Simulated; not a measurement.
# BP (F-43m): O_i (void), q = −1

How does the lattice of BP (F-43m) respond to O_i (void) at charge −1, and which states lie at the filling edge? The model is a cell of 54 host atoms with 1 O put in.

Program: an electronic-structure code. Level of theory: plane-wave PAW DFT, r2SCAN; relaxation and single points of a defect supercell at fixed charge in a uniform background. Results are calculated unless marked as measured.

### Step 1. The structure

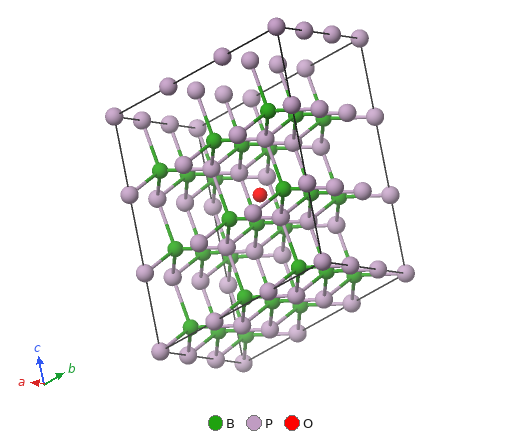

Start, viewed slightly off an axis; boron green, phosphorus pink, oxygen red. Bonds to atoms that aren't drawn are left out. Some periodic images of atoms are drawn too.

The cell holds 55 atoms: 27 B, 27 P and 1 O. Its edges and angles: a = 9.623 Å, b = 9.623 Å, c = 9.623 Å, α = 60.0°, β = 60.0°, γ = 60.0°. It derives from BP (space group F-43m). Nearest the centre at fractional (0.750, 0.083, 0.750): O55 at 0.00 Å, B41 at 1.96 Å, B5 at 1.96 Å, B37 at 1.96 Å, B47 at 1.96 Å, P52 at 2.27 Å, P36 at 2.27 Å, P54 at 2.27 Å. The cell carries charge −1.

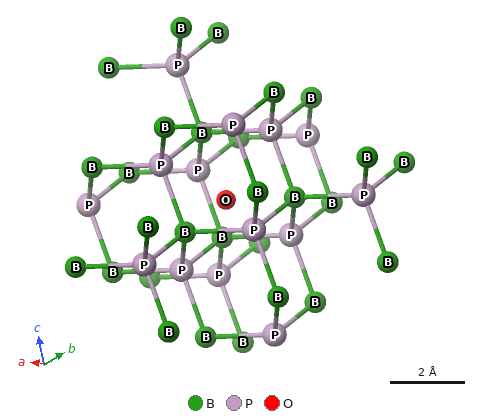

The atoms within 5 Å of the centre.

Structure file:

```xyz
55
Lattice="0.0000 6.8046 6.8046 6.8046 0.0000 6.8046 6.8046 6.8046 0.0000" Properties=species:S:1:pos:R:3 pbc="T T T"
B     0.0000    0.0000    0.0000
P     3.4023    3.4023    3.4023
B     2.2682    2.2682    0.0000
P     5.6705    5.6705    3.4023
B     4.5364    4.5364    0.0000
P     7.9386    7.9386    3.4023
B     2.2682    0.0000    2.2682
P     5.6705    3.4023    5.6705
B     4.5364    2.2682    2.2682
P     7.9386    5.6705    5.6705
B     6.8046    4.5364    2.2682
P    10.2068    7.9386    5.6705
B     4.5364    0.0000    4.5364
P     7.9386    3.4023    7.9386
B     6.8046    2.2682    4.5364
P    10.2068    5.6705    7.9386
B     9.0727    4.5364    4.5364
P    12.4750    7.9386    7.9386
B     0.0000    2.2682    2.2682
P     3.4023    5.6705    5.6705
B     2.2682    4.5364    2.2682
P     5.6705    7.9386    5.6705
B     4.5364    6.8046    2.2682
P     7.9386   10.2068    5.6705
B     2.2682    2.2682    4.5364
P     5.6705    5.6705    7.9386
B     4.5364    4.5364    4.5364
P     7.9386    7.9386    7.9386
B     6.8046    6.8046    4.5364
P    10.2068   10.2068    7.9386
B     4.5364    2.2682    6.8046
P     7.9386    5.6705   10.2068
B     6.8046    4.5364    6.8046
P    10.2068    7.9386   10.2068
B     9.0727    6.8046    6.8046
P    12.4750   10.2068   10.2068
B     0.0000    4.5364    4.5364
P     3.4023    7.9386    7.9386
B     2.2682    6.8046    4.5364
P     5.6705   10.2068    7.9386
B     4.5364    9.0727    4.5364
P     7.9386   12.4750    7.9386
B     2.2682    4.5364    6.8046
P     5.6705    7.9386   10.2068
B     4.5364    6.8046    6.8046
P     7.9386   10.2068   10.2068
B     6.8046    9.0727    6.8046
P    10.2068   12.4750   10.2068
B     4.5364    4.5364    9.0727
P     7.9386    7.9386   12.4750
B     6.8046    6.8046    9.0727
P    10.2068   10.2068   12.4750
B     9.0727    9.0727    9.0727
P    12.4750   12.4750   12.4750
O     5.6705   10.2068    5.6705
```

Screening for the image-charge correction: ε∞ = 9.31, ε0 = 9.42, computed on the host (DFPT, PBEsol, on the r2SCAN cell), and a cell off the functional's own equilibrium shifts the ionic part.

The cell's shortest repeat is 9.6 Å.

The total moment is held at 1 μB.

### Step 2. Geometry, r2SCAN

Each atom starts 0.05 Å or so off its site in a random direction: a symmetric start keeps its symmetry, and would miss off-centre moves and Jahn–Teller distortions. Forces are taken on a 2×2×2 shifted mesh. The cell holds 1 electron more than the neutral one, with a uniform background that keeps it neutral on the whole. The electron count is odd, so at least one spin is unpaired; this run locks the moment at 1 μB.

File qm1_M1.relax/input.yaml:

```yaml
crystal:
  lattice:
    - [0.0, 2.26818541, 2.26818541]
    - [2.26818541, 0.0, 2.26818541]
    - [2.26818541, 2.26818541, 0.0]
  atoms:
    - { symbol: B, position: [0.0, 0.0, 0.0] }
    - { symbol: P, position: [0.75, 0.75, 0.75] }
  supercell: [3, 3, 3]
  defects: [{ interstitial: { symbol: O, position: [0.75, 0.083333, 0.75] } }]
total_charge: -1
basis:
  ecutwfc: 500
  xc_grid: 2
hamiltonian:
  xc: r2scan
  pseudopotentials: { kind: paw, paw: { folder: soft_1 } }
kpoints:
  mp_grid: { grid: [2, 2, 2], shift: [0.5, 0.5, 0.5] }
magnetization:
  spin_polarized: true
  initial_magnetization: 1
  spin_locking: { lock_magnetization: hard }
scf:
  occupations: { method: fixed }
  max_iter: 100
output:
  forces: true
  charged_corrections: { epsilon: 9.31, static_epsilon: 9.42 }
relax:
  f_tol: 0.02
  max_steps: 80
  random_displacement: { amplitude: 0.05, seed: 9501 }
checkpoint:
  write: "../qm1_M1.relax.run"
  compress: false
  write_wavefunctions: true
  write_every: 100000
```

The run is started by

```bash
$ dft run input.yaml --threads 4 --pin off --max-ram 7536MiB --backend cpu --events-out ev --progress --plain --runs-dir out
```

Numbers of over 12 decimals in the logs are rounded to 6 here.

The log of the run:

```text
[... repeated set-up lines and file paths are left out, and long positions are rounded to six places ...]
Warning: This run holds its total moment fixed (magnetization.spin_locking.lock_magnetization: hard) and mixes its density by anderson or broyden (scf.mixing.algorithm, typed or taken by auto). [...]
Engine: dft, aarch64-unknown-linux-gnu
Pseudopotentials: kind: paw
Pseudopotential: B, paw, valence charge 3, recommended cutoff 500 eV (meta_gga), soft_1/B.paw
Pseudopotential: P, paw, valence charge 5, recommended cutoff 500 eV (meta_gga), soft_1/P.paw
Pseudopotential: O, paw, valence charge 6, recommended cutoff 500 eV (meta_gga), soft_1/O.paw
Functional definition: r2SCAN
  parameter k0 = 0.174
  parameter k1 = 0.065
  parameter a1 = 4.9479
  exchange = r2scan_x(k0 = k0, k1 = k1, a1 = a1)
  correlation = r2scan_c
Crystal: 55 atoms, lattice volume = 630.129 Å³
Basis set: ecut = 500 eV, 16049 PW (Γ), exchange–correlation on 144×144×144 points (8 copies of the dense FFT grid, shifted against one another)
Bands: 167, of which v1, the nominal top of the filled ones, is band 112 counted from 1 (111 counted from 0)
Symmetry: 1 space group operations
k-points: 4 of 8 (time reversal used)
Non-local potential: B, projectors of the file, l = 0: 2, l = 1: 2, l = 2: 1
Non-local potential: P, projectors of the file, l = 0: 2, l = 1: 2, l = 2: 1
Non-local potential: O, projectors of the file, l = 0: 2, l = 1: 2, l = 2: 1
PAW form: soft (Blöchl's): semilocal exchange-correlation on the pseudo side does not see the compensation charge
PAW frozen core: B, regenerated for the run's functional (the file was generated under x = pbe(κ = 0.804, μ = 0.219515), c = pbe(β = 0.066725))
PAW frozen core: P, regenerated for the run's functional (the file was generated under x = pbe(κ = 0.804, μ = 0.219515), c = pbe(β = 0.066725))
PAW frozen core: O, regenerated for the run's functional (the file was generated under x = pbe(κ = 0.804, μ = 0.219515), c = pbe(β = 0.066725))
PAW one-centre angular grid: B, 302 points (default); XC on 223 of its mesh's 2233 points in the sphere
PAW one-centre angular grid: P, 302 points (default); XC on 160 Gauss nodes
PAW one-centre angular grid: O, 302 points (default); XC on 160 Gauss nodes
Initial density: superposition of atomic densities (chi_scale 0.1, normalization cell, long waves kept (reshape's long-wave potential 0.60 eV rms))
Starting moments: Σ|m| = 1 μB on 55 of 55 sites
Initial wavefunctions: pseudopotential atomic-orbital guess
Functional: x = r2scan, c = r2scan; τ floored in thin density (d = 2e-4 eV/Å³)
SCF iter   1: F=—  HF=-25316.464335 eV  |F-HF|=—  |Δ(HF+E_count)|=         —  Δρ=5.95e-2 (↑5.70e-2 ↓5.95e-2)  dr2=1.52e2  dr2_τ=1.93e0  dr2_m=1.97e-2  M=1.000 μB ∫|m|=1.000 μB  β_m=1.20  ethr=3.10e-3  ⟨swp⟩=6.0  Hψ=4894  notcnv=0  defer=406
preconditioner: auto → Resta (q_TF=auto, 2.295 Å⁻¹)  ε∞=4.6  [insulator: Δε(μ)=0.033 eV  Ē_g=11.647 eV  n_scr=136 (ndim 8)  ℏωp=22.1 eV  f_vac=0.000  ε∞_Penn≈4.6]
spin=Collinear: Resta preconditioning applied to the charge; magnetization (m = ρ↑ − ρ↓) channel mixes plain (no charge-response kernel on spin).
SCF iter   2: F=—  HF=-25303.970224 eV  |F-HF|=—  |Δ(HF+E_count)|=    1.25e1  Δρ=3.77e-2 (↑3.77e-2 ↓3.54e-2)  dr2=3.09e1  dr2_τ=8.28e-1  dr2_m=4.23e-2  M=1.000 μB ∫|m|=1.010 μB  β_m=1.20  ethr=3.10e-3  ⟨swp⟩=4.6  Hψ=3024  notcnv=0  defer=411  κ⁻¹=1.0e0(r=1)
SCF iter   3: F=—  HF=-25300.690585 eV  |F-HF|=—  |Δ(HF+E_count)|=    3.28e0  Δρ=2.42e-2 (↑2.42e-2 ↓2.33e-2)  dr2=1.34e1  dr2_τ=4.26e-2  dr2_m=4.45e-2  M=1.000 μB ∫|m|=1.054 μB  β_m=1.20  ethr=3.10e-3  ⟨swp⟩=3.5  Hψ=2349  notcnv=0  defer=414  κ⁻¹=2.0e-2(r=2)
SCF iter   4: F=—  HF=-25299.129560 eV  |F-HF|=—  |Δ(HF+E_count)|=    1.56e0  Δρ=1.14e-2 (↑1.14e-2 ↓8.78e-3)  dr2=2.48e0  dr2_τ=2.04e-2  dr2_m=3.43e-2  M=1.000 μB ∫|m|=1.255 μB  β_m=1.20  ethr=3.10e-3  ⟨swp⟩=4.0  Hψ=2366  notcnv=0  defer=400  κ⁻¹=3.3e-3(r=3)
SCF iter   5: F=—  HF=-25299.055049 eV  |F-HF|=—  |Δ(HF+E_count)|=   7.45e-2  Δρ=4.71e-3 (↑4.71e-3 ↓4.54e-3)  dr2=5.22e-1  dr2_τ=2.40e-3  dr2_m=1.12e-3  M=1.000 μB ∫|m|=1.196 μB  β_m=1.20  ethr=1.11e-3  ⟨swp⟩=3.2  Hψ=1836  notcnv=0  defer=426  κ⁻¹=1.3e-3(r=4)
SCF iter   6: F=—  HF=-25299.070259 eV  |F-HF|=—  |Δ(HF+E_count)|=   1.52e-2  Δρ=2.59e-3 (↑2.59e-3 ↓1.97e-3)  dr2=1.55e-1  dr2_τ=1.53e-3  dr2_m=1.37e-3  M=1.000 μB ∫|m|=1.152 μB  β_m=1.20  ethr=2.34e-4  ⟨swp⟩=3.5  Hψ=2112  notcnv=0  defer=428  κ⁻¹=1.7e-4(r=5)
SCF iter   7: F=—  HF=-25299.060936 eV  |F-HF|=—  |Δ(HF+E_count)|=   9.32e-3  Δρ=7.36e-4 (↑7.36e-4 ↓6.38e-4)  dr2=7.51e-3  dr2_τ=1.59e-4  dr2_m=2.06e-4  M=1.000 μB ∫|m|=1.162 μB  β_m=1.20  ethr=6.97e-5  ⟨swp⟩=3.8  Hψ=2006  notcnv=0  defer=428  κ⁻¹=2.6e-5(r=6)
SCF iter   8: F=—  HF=-25299.063108 eV  |F-HF|=—  |Δ(HF+E_count)|=   2.17e-3  Δρ=4.48e-4 (↑4.48e-4 ↓4.27e-4)  dr2=2.68e-3  dr2_τ=7.35e-5  dr2_m=1.41e-5  M=1.000 μB ∫|m|=1.171 μB  β_m=1.20  ethr=3.37e-6  ⟨swp⟩=3.4  Hψ=2078  notcnv=0  defer=428  κ⁻¹=2.8e-6(r=7)
SCF iter   9: F=—  HF=-25299.064140 eV  |F-HF|=—  |Δ(HF+E_count)|=   1.03e-3  Δρ=1.41e-4 (↑1.41e-4 ↓1.24e-4)  dr2=1.72e-4  dr2_τ=3.99e-6  dr2_m=1.57e-5  M=1.000 μB ∫|m|=1.173 μB  β_m=1.20  ethr=1.20e-6  ⟨swp⟩=2.5  Hψ=1863  notcnv=0  defer=428  κ⁻¹=5.7e-7(r=8)
SCF iter  10: F=—  HF=-25299.064326 eV  |F-HF|=—  |Δ(HF+E_count)|=   1.86e-4  Δρ=5.03e-5 (↑5.03e-5 ↓5.00e-5)  dr2=4.73e-5  dr2_τ=6.72e-7  dr2_m=1.30e-6  M=1.000 μB ∫|m|=1.170 μB  β_m=1.20  ethr=7.70e-8  ⟨swp⟩=2.8  Hψ=1866  notcnv=0  defer=428  κ⁻¹=2.0e-6(r=8)
SCF iter  11: F=—  HF=-25299.064333 eV  |F-HF|=—  |Δ(HF+E_count)|=   6.65e-6  Δρ=2.17e-5 (↑1.77e-5 ↓2.17e-5)  dr2=5.38e-6  dr2_τ=1.42e-7  dr2_m=1.54e-7  M=1.000 μB ∫|m|=1.170 μB  β_m=1.20  ethr=4.48e-9  ⟨swp⟩=3.0  Hψ=4365  notcnv=0  κ⁻¹=3.1e-7(r=8)
SCF iter  12: F=-25299.064333 eV  HF=-25299.064333 eV  |F-HF|=6.11e-8  |Δ(HF+E_count)|=   3.12e-7  Δρ=1.41e-5 (↑1.03e-5 ↓1.41e-5)  dr2=1.40e-6  dr2_τ=5.64e-8  dr2_m=6.14e-8  M=1.000 μB ∫|m|=1.170 μB  ethr=2.41e-9  ⟨swp⟩=4.9  Hψ=3242  notcnv=0
SCF 1 converged in 12 iterations: F = -25299.064333 eV  dr2 = 1.40e-6
  greatest PAW one-centre occupation: 0.906 electrons in one spin orbital (limit 2), on the O atom at site 54 (counted from 0), in its partial waves of l = 0
relax step   1: F+E_penalty+E_count = -25299.06433277 eV  Δ(F+E_penalty+E_count) = +0.000e0 eV  max|allowed force component| = 2.269e0 eV/Å  Δτ_max = 0.0000 Å  (12 SCF iters, dr2 threshold 1.00e-5 eV, accepted)
[... the SCF cycles and remarks between the steps are left out from here to the last step ...]
[...]
SCF iter   4: F=—  HF=-25305.370678 eV  |F-HF|=—  |Δ(HF+E_count)|=   4.70e-5  Δρ=6.78e-5 (↑6.78e-5 ↓6.75e-5)  dr2=6.54e-5  dr2_τ=4.88e-7  dr2_m=1.21e-8  M=1.000 μB ∫|m|=1.028 μB  β_m=1.20  ethr=2.19e-7  ⟨swp⟩=2.0  Hψ=1845  notcnv=0  defer=427  κ⁻¹=8.9e-4(r=3)
SCF iter   5: F=—  HF=-25305.370475 eV  |F-HF|=—  |Δ(HF+E_count)|=   2.03e-4  Δρ=1.50e-5 (↑1.50e-5 ↓1.50e-5)  dr2=3.67e-6  dr2_τ=5.53e-8  dr2_m=1.31e-8  M=1.000 μB ∫|m|=1.028 μB  β_m=1.20  ethr=2.93e-8  ⟨swp⟩=2.0  Hψ=1893  notcnv=0  defer=426  κ⁻¹=1.2e-4(r=4)
SCF iter   6: F=—  HF=-25305.370476 eV  |F-HF|=—  |Δ(HF+E_count)|=   1.02e-6  Δρ=8.67e-6 (↑8.61e-6 ↓8.67e-6)  dr2=1.18e-6  dr2_τ=1.32e-8  dr2_m=1.70e-9  M=1.000 μB ∫|m|=1.028 μB  β_m=1.20  ethr=1.65e-9  ⟨swp⟩=2.5  Hψ=1865  notcnv=0  defer=426  κ⁻¹=2.4e-5(r=5)
SCF iter   7: F=—  HF=-25305.370477 eV  |F-HF|=—  |Δ(HF+E_count)|=   5.08e-7  Δρ=2.46e-6 (↑2.46e-6 ↓2.29e-6)  dr2=1.08e-7  dr2_τ=1.39e-9  dr2_m=2.69e-9  M=1.000 μB ∫|m|=1.028 μB  β_m=1.20  ethr=5.29e-10  ⟨swp⟩=2.0  Hψ=1845  notcnv=0  defer=426  κ⁻¹=2.6e-6(r=6)
SCF iter   8: F=—  HF=-25305.370477 eV  |F-HF|=—  |Δ(HF+E_count)|=   5.42e-8  Δρ=1.30e-6 (↑1.18e-6 ↓1.30e-6)  dr2=2.53e-8  dr2_τ=2.75e-10  dr2_m=5.08e-10  M=1.000 μB ∫|m|=1.028 μB  β_m=1.20  ethr=4.48e-11  ⟨swp⟩=4.6  Hψ=3606  notcnv=0  κ⁻¹=1.2e-6(r=7)
SCF iter   9: F=-25305.370477 eV  HF=-25305.370477 eV  |F-HF|=4.87e-10  |Δ(HF+E_count)|=   5.74e-9  Δρ=6.19e-7 (↑6.19e-7 ↓5.65e-7)  dr2=6.41e-9  dr2_τ=4.92e-11  dr2_m=1.25e-10  M=1.000 μB ∫|m|=1.028 μB  ethr=1.14e-11  ⟨swp⟩=3.6  Hψ=3104  notcnv=0
SCF 15 converged in 9 iterations: F = -25305.370477 eV  dr2 = 6.41e-9
relax step  15: F+E_penalty+E_count = -25305.37047656 eV  Δ(F+E_penalty+E_count) = -5.946e-4 eV  max|allowed force component| = 1.162e-2 eV/Å  Δτ_max = 0.0354 Å  (9 SCF iters, accepted)
NSCF: frozen V_eff on 4 k-points
the band table was solved once a step of the walk had ended and its energy, with any forces and stress, was formed, with the checks that follow a solve (8025 applications of the Hamiltonian). They found nothing against the state; [...]
iter 1 solved again at ethr=2.87e-12 eV; its pass at ethr=3.10e-3 eV (dr2=6.40e-9 eV) is discarded
SCF iter   1: F=—  HF=-25305.370477 eV  |F-HF|=—  |Δ(HF+E_count)|=         —  Δρ=6.18e-7 (↑6.18e-7 ↓5.65e-7)  dr2=6.40e-9  dr2_τ=4.91e-11  dr2_m=1.23e-10  M=1.000 μB ∫|m|=1.028 μB  β_m=1.20  ethr=2.87e-12  ⟨swp⟩=1.1  Hψ=3737  notcnv=0
SCF iter   2: F=-25305.370477 eV  HF=-25305.370477 eV  |F-HF|=7.93e-10  |Δ(HF+E_count)|=  6.62e-10  Δρ=4.37e-7 (↑4.27e-7 ↓4.37e-7)  dr2=3.49e-9  dr2_τ=2.57e-11  dr2_m=8.73e-12  M=1.000 μB ∫|m|=1.028 μB  ethr=2.87e-12  ⟨swp⟩=2.4  Hψ=2263  notcnv=0
SCF 16 converged in 2 iterations: F = -25305.370477 eV  dr2 = 3.49e-9
NSCF: frozen V_eff on 4 k-points
the band table was solved once a step of the walk had ended and its energy, with any forces and stress, was formed, with the checks that follow a solve (4913 applications of the Hamiltonian). They found nothing against the state; [...]
SCF converged after 2 iterations
Stability not checked: this state was not tested for a lower state beside it, because the mixer in use, unlike msr1, does not test its closes by its own steps (another_mixer; see scf.mixing.algorithm and scf.lower_state_search)
Magnetization: 1.0000 μB (112.0000 up, 111.0000 down)
Absolute magnetization: 1.0296 μB (∫|ρ↑−ρ↓|, with the PAW one-centre terms)
Spin contamination: 0.0007 ħ² per cell (⟨S²⟩ above its minimum at these occupations)
Per-site moments (μB) at R_I (Å): [(0.00360484, 0.782828), (0.00375651, 0.806755), (0.00515234, 0.807635), [... 52 left out ...]
Free energy (F): -25305.370477 eV
Harris-Foulkes:  -25305.370477 eV  (|F-HF|=7.93e-10)
Internal energy: -25305.370477 eV  (E = F + TS)
E sigma→0 (E₀):  -25305.370477 eV
Fermi energy:    11.025110 (↑ 11.100593, ↓ 9.053714) eV
--- Per-component energies (eV) ---
  E_band       = 524.957819
  E_kinetic    = 3470.256532
  E_local      = -2187.104246  (includes V_loc(G=0)·N_el)
  E_nonlocal   = 1106.538367
  E_hartree    = 694.034354
  E_xc         = -2828.784603
  E_vxc        = -3069.955513  (∫ρ·V_xc dr)
  E_paw        = -17599.574859  (= ΣΔE_a)
  E_vpaw       = -324.404035  (= ΣTr[D̂ρ^β])
  E_aug_tail   = 0.000290  (compensation charges beyond the density's cutoff)
  E_vtau       = 141.557731  (kinetic-family band-sum trace: ∫τ·v_τ [+ j·A + Jᵃ·Aᵃ] dr)
  E_ewald      = -7957.753689
  E_core_change = -2.982622  (= ΣΔE_core)
  E_smearing   = -0.000000  (= −TS)
  E_closure    = -0.000000  (closes the sum)
  E_deformation_potential = -16.403141  (in the stress; not in F)
  Σ components = -25305.370477   (vs F -25305.370477, Δ=0.00e0)
--- Forces (eV/Å), atoms counted from 1 ---
  atom   1  B      0.00007195    -0.00087385    -0.00725371
  atom   2  P     -0.00592882     0.00146042     0.00136514
  [... 2 atoms left out ...]
  atom   5  B      0.00811989    -0.00192188    -0.00191258
  [... 16 atoms left out ...]
  atom  22  P     -0.00085111    -0.00005928     0.00020656
  [... 1 atom left out ...]
  atom  24  P     -0.00167656     0.00089669     0.00203891
  [... 11 atoms left out ...]
  atom  36  P      0.00719309    -0.00028068     0.00170497
  atom  37  B      0.01051394    -0.01153041    -0.00752145
  [... 3 atoms left out ...]
  atom  41  B      0.00439568     0.00940956    -0.00042698
  [... 5 atoms left out ...]
  atom  47  B      0.00414753    -0.00311703     0.00169124
  [... 4 atoms left out ...]
  atom  52  P     -0.00454066    -0.00563619     0.00050932
  [... 1 atom left out ...]
  atom  54  P      0.00225020     0.00071673     0.00161157
  atom  55  O     -0.00902530     0.00721984     0.00167213
  max |Σ_I F_I| component: 4.88e-3 eV/Å
--- Charged-cell corrections in eV (Makov–Payne, q = -1.000 e, ε = 9.420) ---
  F (periodic)     = -25305.370477  (uncorrected; the corrections below are reported, never added to it)
  E_corr1          = +0.257494  (monopole, q²α_M/2εL)
  F Makov-Payne    = -25305.112982  (F + E_corr1; no measured alignment; for a localised charge, not one spread in a band: unchecked)
  no potential alignment in this run, which stands beside a crystal: run the host's input off dft write-host-input, and read the two finished runs by dft place-levels (neither reads a slab, a wire or a sheet, whose cell leaves a vacuum)
--- Band table (eV; the first three rows and the last of 8) ---
  k-point 0 ↑: bands = ["-14.0056", "-6.8244", "-5.8761", "-5.5224", [... 159 left out ...] "16.1153", "16.2261", "16.7432", "16.7977"]
  k-point 1 ↑: bands = ["-14.0056", "-6.5130", "-6.1648", "-5.8926", [... 159 left out ...] "15.8484", "15.8914", "15.9464", "15.9849"]
  [... further k-points left out ...]
--- Relaxed structure (15 steps of the walk, 13 accepted, 0 SCFs on fresh bases) ---
  F+E_penalty+E_count = -25305.37047656 eV   max|allowed force component| = 1.162e-2 eV/Å
  atoms:
    - { symbol: B, position: [-0.000663, 0.001606, -0.001142] }
    - { symbol: P, position: [0.247754, 0.251130, 0.248851] }
    [... 2 atoms left out ...]
    - { symbol: B, position: [0.023861, -0.002232, 0.649862] }
    [... 16 atoms left out ...]
    - { symbol: P, position: [0.581197, 0.250036, 0.584112] }
    [... 1 atom left out ...]
    - { symbol: P, position: [0.569299, 0.258739, 0.919071] }
    [... 11 atoms left out ...]
    - { symbol: P, position: [0.554833, 0.921908, 0.920592] }
    - { symbol: B, position: [0.621999, 0.014321, 0.007575] }
    [... 3 atoms left out ...]
    - { symbol: B, position: [0.662431, 0.001089, 0.669747] }
    [... 5 atoms left out ...]
    - { symbol: B, position: [0.666805, 0.329833, 0.668828] }
    [... 4 atoms left out ...]
    - { symbol: P, position: [0.916319, 0.917862, 0.585131] }
    [... 1 atom left out ...]
    - { symbol: P, position: [0.969956, 0.899926, 0.894105] }
    - { symbol: O, position: [0.785841, -0.042417, 0.901224] }
```

It took 15 min on 4 threads of Arm Neoverse V1, shared host; peak memory 3.6 GiB.

(Continued in part 2 of 2.)

[Logs are printed without paths, hosts, clocks, repeated set-up lines and the standing remarks that a program may print on its own settings, such as how far it seeks lower states.]

[Hosts, paths, dates, database ids (printed as entryN), source tags and the programs' standing remarks are cut or masked in the printed files.]

[A defect's name tells the site on which it was built; relaxed atoms can leave that site.]

[For some hosts the program warned that the k-mesh of the response run may be too coarse for force constants and the static dielectric constant; such warnings are not shown here.]
